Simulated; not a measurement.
# Density of states of 1T-GeI₂ bilayer

1T-GeI₂ bilayer, with a = 4.130 Å in the plane. Computed with PBEsol (a plane-wave cutoff of 420 eV and 6 × 6 × 1 k-points). The curves are smoothed (Gaussian, σ = 0.18 eV). Zero is the top of the valence band.

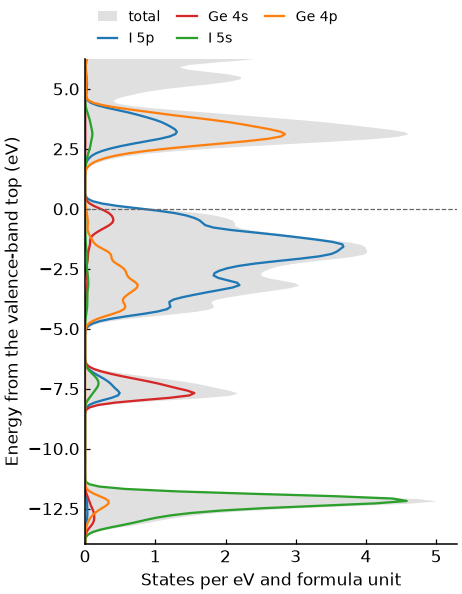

The uppermost 1 eV of the filled states is mostly I 5p (80 %) with Ge 4s (17 %). Above the gap of 1.9 eV, the first 1.5 eV of empty states are mainly Ge 4p (64 %) with I 5p (26 %). Three groups of filled states stand apart in the plot, at least 2.1 eV from each other: 12 electrons per formula unit between −4.7 and 0.0 eV (I 5p leads), 2 electrons per formula unit between −8.0 and −6.8 eV (Ge 4s leads) and 4 electrons per formula unit between −13.4 and −11.8 eV (I 5s leads). The highest peak of filled states in the plot, at about −12.2 eV, is almost purely I 5s (92 %).

PBEsol as a rule gives too small a gap. Spin–orbit coupling is left out; with I it would split and shift some states.

Run time: 18 s on 4 threads of Arm Neoverse V1, shared host (SCF, states at listed k-points, fields at the nuclei and DOS, PBEsol, GeI2, 6 atoms, k-mesh 6×6×1, cutoff 420 eV).
